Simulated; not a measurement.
# Si on a two-dimensional sheet of ZrS₂: a line through an energy map

Aim: follow the energy of Si on a two-dimensional sheet of ZrS₂ (3 atoms of substrate and one adsorbate in a 1 × 1 cell) along one coordinate, position of Si4 along the long diagonal of the hexagonal surface cell, from above S3, with the other held at height of Si4 above the plane of S3 = 1.17 Å.

Program: an electronic-structure code. Level of theory: DFT PBE+D3(BJ), scalar-relativistic, plane waves, PAW. These are calculated values, not measurements.

24 further runs of the same task are left out: 24 set aside as unsound or not needed. Runs told in other sessions of the task aren't counted.

### 1 The structure to begin with

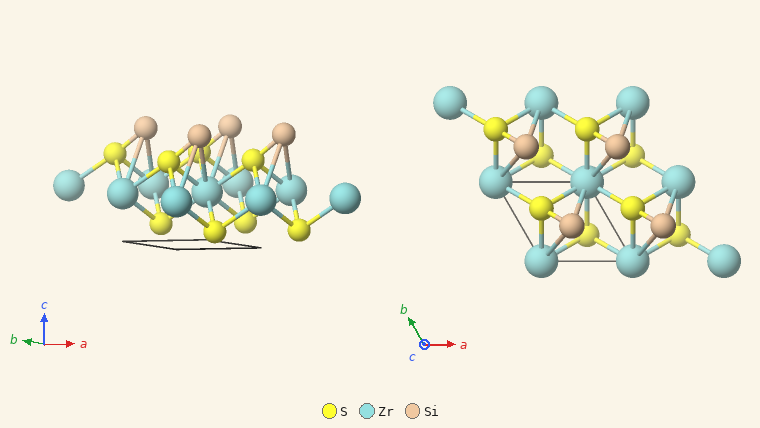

The starting structure, seen from the side (left, normal up) and from above (right) (sulfur yellow, zirconium light teal, silicon light orange; 2×2 surface cells, with atoms on the cell's edges repeated; the outline under the slab is one cell, and the vacuum is left out).

Coordinates:

```cif
data_structure
_symmetry_space_group_name_H-M 'P 1'
_symmetry_Int_Tables_number 1
_cell_length_a 3.6488
_cell_length_b 3.6488
_cell_length_c 19.9172
_cell_angle_alpha 90.000
_cell_angle_beta 90.000
_cell_angle_gamma 120.000
_cell_volume 229.65
loop_
_atom_site_label
_atom_site_type_symbol
_atom_site_fract_x
_atom_site_fract_y
_atom_site_fract_z
_atom_site_occupancy
S1 S 0.66667 0.33333 0.20083 1
Zr1 Zr 0.00000 0.00000 0.27406 1
S2 S 0.33333 0.66667 0.34730 1
Si1 Si 0.55556 0.44444 0.40604 1
```

This is the geometry of the first run shown, built on a cell relaxed beforehand with the same method.

### 2 The scan

Atoms count from 1 in the order of the input.

Si is moved along a line over the surface and along the normal, above a rigid substrate.

The axes are (1) position of Si4 along the long diagonal of the hexagonal surface cell, from above S3: 9 values from 0.00 to 5.62 Å, periodic; (2) height of Si4 above the plane of S3: 8 values from 0.03 to 3.91 Å.

Nothing else is relaxed. Points are written as (first, second).

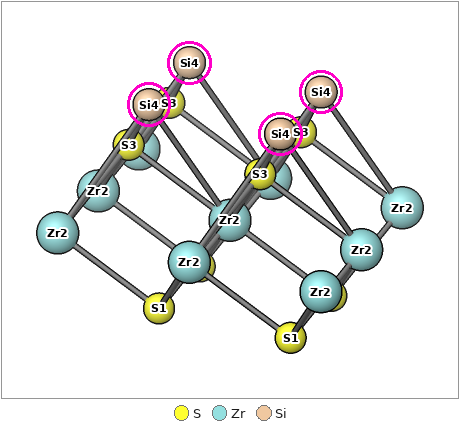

The geometry at (1.40 Å, 1.17 Å). Rings mark the moved atoms.

### 3 The run at (1.40 Å, 1.17 Å)

The cell repeats along c, and a dipole correction in the vacuum removes the field between the copies.

Input file input.yaml:

```yaml
crystal:
  lattice:
    - [3.6488371695, 0.0, 0.0]
    - [-1.8244185848, 3.159985683, 0.0]
    - [0.0, 0.0, 19.9171510574]
  atoms:
    - { symbol: S, position: [0.6666666667, 0.3333333333, 0.2008319357] }
    - { symbol: Zr, position: [0.0, 0.0, 0.2740640724] }
    - { symbol: S, position: [0.3333333333, 0.6666666667, 0.3472962091] }
    - { symbol: Si, position: [0.5555555556, 0.4444444444, 0.4060395502], spin: 2.0 }
basis:
  ecutwfc: 420
kpoints:
  mp_grid: { grid: [9, 9, 1] }
hamiltonian:
  xc: pbe
  pseudopotentials: { kind: paw, paw: { folder: soft_1 } }
  dispersion: d3bj
scf:
  occupations: { method: gaussian, width: 0.05 }
output:
  forces: true
  eigenvalues: true
  populations: true
magnetization:
  spin_polarized: true
efield:
  axis: 3
  dipole_correction: true
  ramp_width: 0.04
```

Started as:

```sh
$ dft run input.yaml --threads 1 --pin off --max-ram 3072MiB --backend cpu --events-out ev --progress --plain --runs-dir out
```

Standard output, shortened:

```text
Warning: RAYON_NUM_THREADS=1 ignored (pool sized by the plan → 1); use --threads N
[...]
Pseudopotentials: kind: paw
Pseudopotential: S, paw, valence charge 6, recommended cutoff 420 eV (normal), <dir>
Pseudopotential: Zr, paw, valence charge 12, recommended cutoff 420 eV (normal), <dir>
Pseudopotential: Si, paw, valence charge 4, recommended cutoff 420 eV (normal), <dir>
Functional definition: PBE
[...]
Crystal: 4 atoms, lattice volume = 229.650 Å³
Basis set: ecut = 420 eV, 4399 PW (Γ), exchange–correlation on 50×50×270 points (8 copies of the dense FFT grid, shifted against one another)
Bands: 19, of which v1, the nominal top of the filled ones, is band 14 counted from 1 (13 counted from 0)
Symmetry: 2 space group operations
k-points: 25 of 81 (time reversal used)
[...]
Starting moments: Σ|m| = 2 μB on 1 of 4 sites
[...]
SCF iter   1: F=—  HF=-6626.719915 eV  |F-HF|=—  |Δ(HF+E_count)|=         —  Δρ=1.82e-2 (↑1.82e-2 ↓1.66e-2)  dr2=6.02e0  dr2_m=2.57e-1  M=0.106 μB ∫|m|=0.256 μB  β_m=0.32  ethr=3.10e-3  p=-0.000 e·Å  D=-7.26e-8 V/Å  ΔV_dip=0.00 eV  dr2_dipole=1.24e0  V_vac-E_F(+/−)=5.95/5.95 eV  [...]
spin=Collinear: LDOS preconditioning applied to the charge; magnetization (m = ρ↑ − ρ↓) channel mixes plain (no charge-response kernel on spin).
[...]
density mixer auto → broyden: gapped, with few screened modes (density of states about μ 0.80 of a free-electron gas's, 12 screened modes)
[...]
SCF iter  17: F=-6625.867818 eV  HF=-6625.867818 eV  |F-HF|=9.82e-10  |Δ(HF+E_count)|=  1.42e-10  Δρ=1.54e-7 (↑1.54e-7 ↓1.33e-7)  dr2=8.61e-11  dr2_m=2.32e-11  M=0.000 μB ∫|m|=0.000 μB  ethr=1.06e-12  p=0.085 e·Å  D=6.72e-2 V/Å  ΔV_dip=-1.34 eV  dr2_dipole=1.14e-11  [...]
WARN: dispersion: an atom stands within reach of a switch of its C6 between two reference coordination numbers of its element: through that C6 alone, e_disp changes by 0.025 eV or more while the distances to its neighbours run over a stretch of 0.05 Å that contains this geometry (sites [...]
WARN: the starting moments were not kept: the SCF closed with an absolute magnetisation of 1.1e-5 μB, where they sum to 2 μB in size (1 site). That is at most 0.1 of that sum. Measured as dr2_m measures the in/out step, that magnetisation stands 1.1e-11 eV from none, at or under the [...]
this state was not tested for a lower state beside it, because the mixer in use, unlike msr1, does not test its closes by its own steps (another_mixer; see scf.mixing.algorithm and scf.lower_state_search)
SCF converged after 17 iterations
Magnetization: 0.0000 μB (14.0000 up, 14.0000 down)
Absolute magnetization: 0.0000 μB (∫|ρ↑−ρ↓|, with the PAW one-centre terms)
Spin contamination: 0.0000 ħ² per cell (⟨S²⟩ above its minimum at these occupations)
Per-site moments (μB) at R_I (Å): [(-7.396984945950917e-7, 1.0569540233563877), (1.690114166549314e-7, 1.0569540233563872), (-4.5556780583699473e-7, 0.7540231827127486), (1.0402271667357617e-6, 0.7540231827127486)]
Free energy (F): -6625.867818 eV
[...]
E sigma→0 (E₀):  -6625.867026 eV
Entropy (-TS):   -0.001584 eV (-0.396 meV/atom)
Fermi energy:    0.238573 eV
Dipole field:    D = 0.067251 V/Å  (p = 0.085350 e·Å, saw-weighted, corrected)
Work function:   Φ+ = 4.0240 eV   Φ− = 5.3635 eV
Levels:          The Fermi level and band energies are counted from a zero that moves with the ramp; work functions are not
[...]
--- Forces (eV/Å), atoms counted from 1 ---
  atom   1  S     -0.02573561     0.01485846     0.09406766
  atom   2  Zr     0.39825460    -0.22993240    -0.73837799
  atom   3  S     -5.28801542     3.05303712    -4.26708084
  atom   4  Si     4.91549468    -2.83796217     4.91139031
[...]
--- Band table (eV; the first three rows and the last of 50) ---
  k-point 0 ↑: bands = ["-49.4890", "-27.5973", "-27.4855", "-27.4837", "-16.5397", "-12.7252", "-8.2496", "-5.6333", "-4.8334", "-3.9654", "-2.4458", "-1.9388", "-1.8185", "-0.8736", "-0.2233", "0.5334", "1.8202", "2.5745", "2.6612"]
[...]
--- Löwdin populations: 4 sites ---
  site symbol       q [e]    m [muB]
     0      S      6.2601    -0.0000
     1     Zr     11.5334     0.0000
     2      S      5.9098    -0.0000
     3     Si      3.9449     0.0000
  spilling = 0.012564 (of n_electrons = 28.000000)
```

Run time: 38 s. Hardware: 1 thread of Arm Neoverse V2, shared host; peak memory 0.49 GiB.

This gives work function 4.02 eV (top face), 5.36 eV (bottom face); dipole along +c 0.085 e·Å per cell.

### 4 The run at (2.11 Å, 1.17 Å)

Changes to input.yaml since step 3:

```diff
@@ -9,3 +9,3 @@
     - { symbol: S, position: [0.3333333333, 0.6666666667, 0.3472962091] }
-    - { symbol: Si, position: [0.5555555556, 0.4444444444, 0.4060395502], spin: 2.0 }
+    - { symbol: Si, position: [0.6666666667, 0.3333333333, 0.4060395502], spin: 2.0 }
 basis:
```

Started as:

```sh
$ dft run input.yaml --threads 1 --pin off --max-ram 3072MiB --backend cpu --events-out ev --progress --plain --runs-dir out
```

Standard output, shortened:

```text
Warning: RAYON_NUM_THREADS=1 ignored (pool sized by the plan → 1); use --threads N
[...]
Pseudopotentials: kind: paw
Pseudopotential: S, paw, valence charge 6, recommended cutoff 420 eV (normal), <dir>
Pseudopotential: Zr, paw, valence charge 12, recommended cutoff 420 eV (normal), <dir>
Pseudopotential: Si, paw, valence charge 4, recommended cutoff 420 eV (normal), <dir>
Functional definition: PBE
[...]
Crystal: 4 atoms, lattice volume = 229.650 Å³
Basis set: ecut = 420 eV, 4399 PW (Γ), exchange–correlation on 50×50×270 points (8 copies of the dense FFT grid, shifted against one another)
Bands: 19, of which v1, the nominal top of the filled ones, is band 14 counted from 1 (13 counted from 0)
Symmetry: 6 space group operations
k-points: 12 of 81 (time reversal used)
[...]
Starting moments: Σ|m| = 2 μB on 1 of 4 sites
[...]
WARN: the starting moments were not kept: the SCF closed with an absolute magnetisation of 2.4e-5 μB, where they sum to 2 μB in size (1 site). That is at most 0.1 of that sum. Measured as dr2_m measures the in/out step, that magnetisation stands 3.4e-11 eV from none, at or under the [...]
Free energy (F): -6626.610154 eV
[...]
E sigma→0 (E₀):  -6626.608930 eV
Entropy (-TS):   -0.002447 eV (-0.612 meV/atom)
Fermi energy:    0.504920 eV
Dipole field:    D = 0.068106 V/Å  (p = 0.086436 e·Å, saw-weighted, corrected)
Work function:   Φ+ = 3.7593 eV   Φ− = 5.1158 eV
Levels:          The Fermi level and band energies are counted from a zero that moves with the ramp; work functions are not
[...]
--- Forces (eV/Å), atoms counted from 1 ---
  atom   1  S      0.00000000     0.00000000     0.10542032
  atom   2  Zr     0.00000000     0.00000000    -0.58352390
  atom   3  S      0.00000000     0.00000000     1.05680248
  atom   4  Si    -0.00000000    -0.00000000    -0.57869810
[...]
--- Band table (eV; the first three rows and the last of 24) ---
  k-point 0 ↑: bands = ["-49.4103", "-27.4994", "-27.4095", "-27.4095", "-15.7666", "-12.6567", "-7.9179", "-4.8777", "-4.8777", "-3.9456", "-2.0268", "-2.0268", "-1.6420", "-0.2550", "0.1484", "0.1484", "1.7566", "1.9050", "1.9050"]
[...]
--- Löwdin populations: 4 sites ---
  site symbol       q [e]    m [muB]
     0      S      6.2728    -0.0000
     1     Zr     11.5011     0.0000
     2      S      6.0053     0.0000
     3     Si      3.8659     0.0000
  spilling = 0.012676 (of n_electrons = 28.000000)
```

It took 21 s on 1 thread of Arm Neoverse V2, shared host; peak memory 0.44 GiB.

This gives work function 3.76 eV (top face), 5.12 eV (bottom face); dipole along +c 0.086 e·Å per cell.

(Part 1 of 2 ends here.)
